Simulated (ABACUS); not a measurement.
**Band-structure run, with input and output: Pd**

Pd (Fm-3m, 1 atom in the cell), computed with Kohn-Sham DFT of a periodic cell, B86bPBE, SSSP 1.3 efficiency PBE, no spin polarisation (ABACUS 3.10.1).

The structure derives from an entry of the Crystallography Open Database. It belongs to a series of runs on one base structure; here: bands on the converged density.

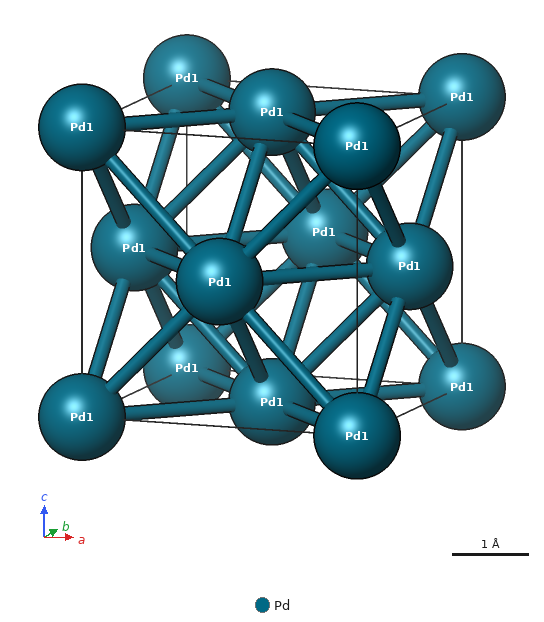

Fig. 1: The structure (ball-and-stick view of the cell 4 times as large as that of the calculation, set on its symmetry axes, seen slightly off an axis; atoms are numbered from 1 in the order of the input). Near neighbours in the crystal (not all of them lie inside the picture): Pd has 12 Pd at 2.75 Å.

**Input file**
```
INPUT_PARAMETERS
suffix              Pd
calculation         nscf
basis_type          pw
pseudo_dir          ./
symmetry            -1
dft_functional      GGA_X_B86_MGC+GGA_C_PBE
ecutwfc             55.0
pseudo_rcut         10
nspin               1
nbands              19
ks_solver           dav
smearing_method     fd
smearing_sigma      0.00367493
scf_thr             1e-08
scf_nmax            100
mixing_type         broyden
mixing_beta         0.7
ecutrho             440.0
init_chg            file
pw_diag_thr         1e-07
out_band            1
kpar                4
```

**File STRU**
```
ATOMIC_SPECIES
Pd 106.4200 Pd_ONCV_PBE-1.0.oncvpsp.upf

LATTICE_CONSTANT
1.8897261246

LATTICE_VECTORS
0.0000000000 1.9465000000 1.9465000000
1.9465000000 0.0000000000 1.9465000000
1.9465000000 1.9465000000 0.0000000000

ATOMIC_POSITIONS
Direct

Pd
0.0
1
0.0000000000 0.0000000000 0.0000000000 1 1 1
```

**File KPT**
```
K_POINTS
12
Line
0.00000000 0.00000000 0.00000000 10 // G
0.50000000 0.00000000 0.50000000 10 // X
0.50000000 0.25000000 0.75000000 10 // W
0.37500000 0.37500000 0.75000000 10 // K
0.00000000 0.00000000 0.00000000 10 // G
0.50000000 0.50000000 0.50000000 10 // L
0.62500000 0.25000000 0.62500000 10 // U
0.50000000 0.25000000 0.75000000 10 // W
0.50000000 0.50000000 0.50000000 10 // L
0.37500000 0.37500000 0.75000000 1 // K
0.62500000 0.25000000 0.62500000 10 // U
0.50000000 0.00000000 0.50000000 1 // X
```

Machine: 4 threads of Intel Xeon (Granite Rapids), 16 GiB of memory available, shared host.

Command:
```bash
OMP_NUM_THREADS=1 mpirun -np 4 abacus > log
```

**Output**
```
ABACUS v3.10.1

               Atomic-orbital Based Ab-initio Computation at UStc

 ------------------------------------------------------------------------------------

 READING GENERAL INFORMATION
                           global_out_dir = OUT.Pd/
                           global_in_card = INPUT
                               pseudo_dir = ./
                              orbital_dir =
                                    DSIZE = 4
                                    GSIZE = 1

 READING UNITCELL INFORMATION
                                    ntype = 1
                  lattice constant (Bohr) = 1.88973
              lattice constant (Angstrom) = 1

 READING ATOM TYPE 1
                               atom label = Pd
                      L=0, number of zeta = 1
                      L=1, number of zeta = 1
                      L=2, number of zeta = 1
             number of atom for this type = 1

                        TOTAL ATOM NUMBER = 1
DIRECT COORDINATES
    atom                   x                   y                   z     mag                  vx                  vy                  vz
taud_Pd1            0.0000000000        0.0000000000        0.0000000000  0.0000        0.0000000000        0.0000000000        0.0000000000

                          Volume (Bohr^3) = 99.5382
                             Volume (A^3) = 14.75

 Lattice vectors: (Cartesian coordinate: in unit of a_0)
                   +0             +1.9465             +1.9465
              +1.9465                  +0             +1.9465
              +1.9465             +1.9465                  +0
 Reciprocal vectors: (Cartesian coordinate: in unit of 2 pi/a_0)
            -0.256871           +0.256871           +0.256871
            +0.256871           -0.256871           +0.256871
            +0.256871           +0.256871           -0.256871
 The esolver type has been set to : ksdft_pw

                PAO radial cut off (Bohr) = 10

 Read in pseudopotential file is Pd_ONCV_PBE-1.0.oncvpsp.upf
                     pseudopotential type = NC
          exchange-correlation functional = PBE
                 nonlocal core correction = 0
                        valence electrons = 18
                                     lmax = 2
                           number of zeta = 4
                     number of projectors = 6
                           L of projector = 0
                           L of projector = 0
                           L of projector = 1
                           L of projector = 1
                           L of projector = 2
                           L of projector = 2
 XC functional updated to : GGA_X_B86_MGC+GGA_C_PBE
          exchange-correlation functional = GGA_X_B86_MGC+GGA_C_PBE
     initial pseudo atomic orbital number = 10

 SETUP THE ELECTRONS NUMBER
            electron number of element Pd = 18
      total electron number of element Pd = 18
            AUTOSET number of electrons:  = 18
                           occupied bands = 9
                                   NBANDS = 19
                                   NLOCAL = 9

%%%%%%%%%%%%%%%%%%%%%%%%%%%%%%%%%%%%%%%%%%%%%%%%%%%%%%%%%%%%%%%%%%%%%%%%%%%%%%%%%%%%%%%%%%%%%%%%%%%%%%%%%%
 Warning: the number of valence electrons in pseudopotential > 10 for Pd: [Kr] 4d10
 Pseudopotentials with additional electrons can yield (more) accurate outcomes, but may be less efficient.
 If you're confident that your chosen pseudopotential is appropriate, you can safely ignore this warning.
%%%%%%%%%%%%%%%%%%%%%%%%%%%%%%%%%%%%%%%%%%%%%%%%%%%%%%%%%%%%%%%%%%%%%%%%%%%%%%%%%%%%%%%%%%%%%%%%%%%%%%%%%%

 SETUP THE PLANE WAVE BASIS
 energy cutoff for charge/potential (unit:Ry) = 220
            fft grid for charge/potential = [ 25, 25, 25 ]
                        fft grid division = [ 1, 1, 1 ]
        big fft grid for charge/potential = [ 36, 36, 36 ]
                                     nbxx = 46656
                                     nrxx = 15625

 SETUP PLANE WAVES FOR CHARGE/POTENTIAL
                    number of plane waves = 5577
                         number of sticks = 421

 PARALLEL PW FOR CHARGE/POTENTIAL
     PROC   COLUMNS(POT)             PW
        1            421           5577
 --------------- sum -------------------
        1            421           5577
                            number of |g| = 103
                                  max |g| = 19.7949
                                  min |g| = 0

 energy cutoff for dense charge/potential (unit:Ry) = 440
      fft grid for dense charge/potential = [ 36, 36, 36 ]
                                     nrxx = 46656

 SETUP PLANE WAVES FOR dense CHARGE/POTENTIAL
                    number of plane waves = 15593
                         number of sticks = 823

 PARALLEL PW FOR dense CHARGE/POTENTIAL
     PROC   COLUMNS(POT)             PW
        1            823          15593
 --------------- sum -------------------
        1            823          15593
                            number of |g| = 204
                                  max |g| = 39.7877
                                  min |g| = 0

----------- Double Check Mixing Parameters Begin ------------
mixing_type: broyden
mixing_beta: 0.7
mixing_gg0: 1
mixing_gg0_min: 0.1
mixing_ndim: 8
----------- Double Check Mixing Parameters End ------------

 SETUP K-POINTS
                                    nspin = 1
                                   nkstot = 102
K-POINTS DIRECT COORDINATES
 KPOINTS    DIRECT_X    DIRECT_Y    DIRECT_Z  WEIGHT
       1  0.00000000  0.00000000  0.00000000  1.0000
       2  0.05000000  0.00000000  0.05000000  1.0000
       3  0.10000000  0.00000000  0.10000000  1.0000
       4  0.15000000  0.00000000  0.15000000  1.0000
       5  0.20000000  0.00000000  0.20000000  1.0000
       6  0.25000000  0.00000000  0.25000000  1.0000
       7  0.30000000  0.00000000  0.30000000  1.0000
       8  0.35000000  0.00000000  0.35000000  1.0000
       9  0.40000000  0.00000000  0.40000000  1.0000
      10  0.45000000  0.00000000  0.45000000  1.0000
      11  0.50000000  0.00000000  0.50000000  1.0000
      12  0.50000000  0.02500000  0.52500000  1.0000
      13  0.50000000  0.05000000  0.55000000  1.0000
      14  0.50000000  0.07500000  0.57500000  1.0000
      15  0.50000000  0.10000000  0.60000000  1.0000
      16  0.50000000  0.12500000  0.62500000  1.0000
      17  0.50000000  0.15000000  0.65000000  1.0000
      18  0.50000000  0.17500000  0.67500000  1.0000
      19  0.50000000  0.20000000  0.70000000  1.0000
      20  0.50000000  0.22500000  0.72500000  1.0000
      21  0.50000000  0.25000000  0.75000000  1.0000
      22  0.48750000  0.26250000  0.75000000  1.0000
      23  0.47500000  0.27500000  0.75000000  1.0000
      24  0.46250000  0.28750000  0.75000000  1.0000
      25  0.45000000  0.30000000  0.75000000  1.0000
      26  0.43750000  0.31250000  0.75000000  1.0000
      27  0.42500000  0.32500000  0.75000000  1.0000
      28  0.41250000  0.33750000  0.75000000  1.0000
      29  0.40000000  0.35000000  0.75000000  1.0000
      30  0.38750000  0.36250000  0.75000000  1.0000
[... 72 further k points ...]

           k-point number in this process = 26
       minimum distributed K point number = 25

[... K-POINTS CARTESIAN COORDINATES: 26 rows ...]

[... K-POINTS DIRECT COORDINATES: 26 rows ...]

 SETUP PLANE WAVES FOR WAVE FUNCTIONS
     energy cutoff for wavefunc (unit:Ry) = 55
              fft grid for wave functions = [ 25, 25, 25 ]
                    number of plane waves = 965
                         number of sticks = 127

 PARALLEL PW FOR WAVE FUNCTIONS
     PROC   COLUMNS(POT)             PW
        1            127            965
 --------------- sum -------------------
        1            127            965

 SETUP NONLOCAL PSEUDOPOTENTIALS IN PLANE WAVE BASIS
 Pd non-local projectors:
 projector 1 L=0
 projector 2 L=0
 projector 3 L=1
 projector 4 L=1
 projector 5 L=2
 projector 6 L=2
      TOTAL NUMBER OF NONLOCAL PROJECTORS = 18

 Init Non-Local PseudoPotential table :
 Init Non-Local-Pseudopotential done.

                                     npwx = 701

 Make real space PAO into reciprocal space.
       max mesh points in Pseudopotential = 1001
     dq(describe PAO in reciprocal space) = 0.01
                                    max q = 894

 number of pseudo atomic orbitals for Pd is 4
WARNING: norm of atomic wavefunction # 3 of atomic type Pd is 0.999912, renormalized

 -------------------------------------------
 NONSELF-CONSISTENT
 -------------------------------------------
                                 init_chg = file
 try to read charge from file
 Read in the charge density: OUT.Pd//Pd-CHARGE-DENSITY.restart

 PW ALGORITHM --------------- ION=   1  ELEC=   1--------------------------------
 k(1/102) Iter steps (avg)=10 threshold=1e-07
 k(2/102) Iter steps (avg)=10 threshold=1e-07
 k(3/102) Iter steps (avg)=9 threshold=1e-07
 k(4/102) Iter steps (avg)=10 threshold=1e-07
 k(5/102) Iter steps (avg)=11 threshold=1e-07
 k(6/102) Iter steps (avg)=10 threshold=1e-07
 k(7/102) Iter steps (avg)=11 threshold=1e-07
 k(8/102) Iter steps (avg)=11 threshold=1e-07
 k(9/102) Iter steps (avg)=14 threshold=1e-07
 k(10/102) Iter steps (avg)=12 threshold=1e-07
 k(11/102) Iter steps (avg)=17 threshold=1e-07
 k(12/102) Iter steps (avg)=15 threshold=1e-07
 k(13/102) Iter steps (avg)=15 threshold=1e-07
 k(14/102) Iter steps (avg)=22 threshold=1e-07
 k(15/102) Iter steps (avg)=17 threshold=1e-07
 k(16/102) Iter steps (avg)=14 threshold=1e-07
 k(17/102) Iter steps (avg)=25 threshold=1e-07
 k(18/102) Iter steps (avg)=20 threshold=1e-07
 k(19/102) Iter steps (avg)=22 threshold=1e-07
 k(20/102) Iter steps (avg)=20 threshold=1e-07
 k(21/102) Iter steps (avg)=20 threshold=1e-07
 k(22/102) Iter steps (avg)=20 threshold=1e-07
 k(23/102) Iter steps (avg)=20 threshold=1e-07
 k(24/102) Iter steps (avg)=18 threshold=1e-07
 k(25/102) Iter steps (avg)=17 threshold=1e-07
 k(26/102) Iter steps (avg)=20 threshold=1e-07
[... levels at 26 k points of this process ...]

 Density error is 0.00000000000
                          Error Threshold = 1.00000000000e-07
----------------------------------------------------------
     Energy           Rydberg                 eV
----------------------------------------------------------
 E_KohnSham     -253.2419717621      -3445.5337887195
 E_KS(sigma->0) -253.2411682751      -3445.5228567180
 E_Harris       -253.2419717621      -3445.5337887195
 E_band         -9.6321992985        -131.0527947310
 E_one_elec     -75.6474142101       -1029.2358722242
 E_Hartree      49.2557391440        670.1587115597
 E_xc           -24.9246552931       -339.1173326726
 E_Ewald        -201.9240344288      -2747.3174313795
 E_entropy(-TS) -0.0016069740        -0.0218640030
 E_descf        0.0000000000         0.0000000000
 E_exx          0.0000000000         0.0000000000
 E_Fermi        1.4937745880         20.3238459241
----------------------------------------------------------

 charge density convergence is achieved
 final etot is -3445.5337887 eV
 EFERMI = 20.323845924 eV

 STATE ENERGY(eV) AND OCCUPATIONS    NSPIN == 1
 1/26 kpoint (Cartesian) = 0.0000 0.0000 0.0000 (701 pws)
       1       -64.0625      0.0196078
       2       -29.5881      0.0196078
       3       -29.5881      0.0196078
       4       -29.5881      0.0196078
       5        12.9971      0.0196078
       6        17.2635      0.0196078
       7        17.2635      0.0196078
       8        17.2635      0.0196078
       9        18.8705      0.0196078
      10        18.8705      0.0196078
      11        37.6107        0.00000
      12        42.3355        0.00000
      13        42.3355        0.00000
      14        42.3355        0.00000
      15        47.4623        0.00000
      16        50.4410        0.00000
      17        50.4410        0.00000
      18        50.4410        0.00000
      19        55.9240        0.00000

 2/26 kpoint (Cartesian) = 0.0000 0.025687 0.0000 (689 pws)
       1       -64.0607      0.0196078
       2       -29.5980      0.0196078
       3       -29.5918      0.0196078
       4       -29.5918      0.0196078
       5        13.1190      0.0196078
       6        17.1968      0.0196078
       7        17.3187      0.0196078
       8        17.3187      0.0196078
       9        18.8016      0.0196078
      10        18.8971      0.0196078
      11        37.7382        0.00000
      12        41.8470        0.00000
      13        42.2478        0.00000
      14        42.2478        0.00000
      15        48.2956        0.00000
      16        49.9287        0.00000
      17        49.9287        0.00000
      18        50.5648        0.00000
      19        54.4946        0.00000

 3/26 kpoint (Cartesian) = 0.0000 0.051374 0.0000 (685 pws)
       1       -64.0556      0.0196078
       2       -29.6266      0.0196078
       3       -29.6028      0.0196078
       4       -29.6028      0.0196078
       5        13.4744      0.0196078
       6        17.0075      0.0196078
       7        17.4824      0.0196078
       8        17.4824      0.0196078
       9        18.6114      0.0196078
      10        18.9745      0.0196078
      11        38.0999        0.00000
      12        40.9231        0.00000
      13        41.8854        0.00000
      14        41.8854        0.00000
      15        49.0953        0.00000
      16        49.0953        0.00000
      17        50.1272        0.00000
      18        50.9434        0.00000
      19        51.9570        0.00000

 4/26 kpoint (Cartesian) = 0.0000 0.077061 0.0000 (681 pws)
       1       -64.0476      0.0196078
       2       -29.6708      0.0196078
       3       -29.6198      0.0196078
       4       -29.6198      0.0196078
       5        14.0243      0.0196078
       6        16.7244      0.0196078
       7        17.7495      0.0196078
       8        17.7495      0.0196078
       9        18.3573      0.0196078
      10        19.0968      0.0196078
      11        38.6396        0.00000
      12        40.0588        0.00000
      13        41.0638        0.00000
      14        41.0638        0.00000
      15        48.7570        0.00000
      16        48.7570        0.00000
      17        48.8350        0.00000
      18        51.5960        0.00000
      19        52.8524        0.00000

 5/26 kpoint (Cartesian) = 0.0000 0.10275 0.0000 (681 pws)
       1       -64.0376      0.0196078
       2       -29.7259      0.0196078
       3       -29.6412      0.0196078
       4       -29.6412      0.0196078
       5        14.6680      0.0196078
       6        16.3860      0.0196078
       7        18.1098      0.0196078
       8        18.1098      0.0196078
       9        18.1672      0.0196078
      10        19.2539      0.0196078
      11        39.2785        0.00000
      12        39.3246        0.00000
      13        39.7954        0.00000
      14        39.7954        0.00000
      15        46.1171        0.00000
      16        49.1481        0.00000
      17        49.1481        0.00000
      18        52.5493        0.00000
      19        55.4560        0.00000

 6/26 kpoint (Cartesian) = 0.0000 0.12844 0.0000 (681 pws)
       1       -64.0264      0.0196078
       2       -29.7861      0.0196078
       3       -29.6650      0.0196078
       4       -29.6650      0.0196078
       5        15.1758      0.0196078
       6        16.0317      0.0196078
       7        18.3006      0.0196078
       8        18.5463      0.0196078
       9        18.5463      0.0196078
      10        19.4322      0.0196078
      11        38.3044        0.00000
      12        38.3044        0.00000
      13        38.5269        0.00000
      14        39.9336        0.00000
      15        43.7683        0.00000
      16        50.1535        0.00000
      17        50.1535        0.00000
      18        53.8258        0.00000
      19        55.7582        0.00000

[... levels at 20 further k points ...]

 --------------------------------------------
 !FINAL_ETOT_IS -3445.533788719513 eV
 --------------------------------------------

 Output bands in file: OUT.Pd/BANDS_1.dat
```

**Standard output**
```
ABACUS v3.10.1

               Atomic-orbital Based Ab-initio Computation at UStc

 dft_functional readin is: GGA_X_B86_MGC+GGA_C_PBE
 dft_functional in pseudopot file is: PBE
 Please make sure this is what you need

%%%%%%%%%%%%%%%%%%%%%%%%%%%%%%%%%%%%%%%%%%%%%%%%%%%%%%%%%%%%%%%%%%%%%%%%%%%%%%%%%%%%%%%%%%%%%%%%%%%%%%%%%
 Warning: the number of valence electrons in pseudopotential > 10 for Pd: [Kr] 4d10
 Pseudopotentials with additional electrons can yield (more) accurate outcomes, but may be less efficient.
 If you're confident that your chosen pseudopotential is appropriate, you can safely ignore this warning.
%%%%%%%%%%%%%%%%%%%%%%%%%%%%%%%%%%%%%%%%%%%%%%%%%%%%%%%%%%%%%%%%%%%%%%%%%%%%%%%%%%%%%%%%%%%%%%%%%%%%%%%%%

 UNIFORM GRID DIM        : 25 * 25 * 25
 UNIFORM GRID DIM(BIG)   : 36 * 36 * 36
 UNIFORM GRID DIM(DENSE) : 36 * 36 * 36
func,idGGA_X_B86_MGC 105
func,idGGA_C_PBE 130
 ---------------------------------------------------------
 ---------------------------------------------------------
 SPIN    KPOINTS         PROCESSORS  THREADS
 1       102             4           4
 ---------------------------------------------------------
 Use plane wave basis
 ---------------------------------------------------------
 ELEMENT NATOM       XC
 Pd      1
 ---------------------------------------------------------
 Initial plane wave basis and FFT box
 ---------------------------------------------------------
 -------------------------------------------
 NONSELF-CONSISTENT :
 -------------------------------------------
 START CHARGE      : file
 ITER       ETOT/eV          EDIFF/eV         DRHO     TIME/s
 DA1     -3.44553379e+03   0.00000000e+00   0.0000e+00   0.80
```

**Summary**

| quantity | value |
| --- | --- |
| outcome | converged |
| space group (tolerance 0.01 Å) | Fm-3m (225) |
| electrons treated | 18 |
| Fermi energy of the self-consistent step | 20.107 eV |
| wall time | 1.1 s (CPU time 4.1 s) |
| peak memory | 0.36 GiB |
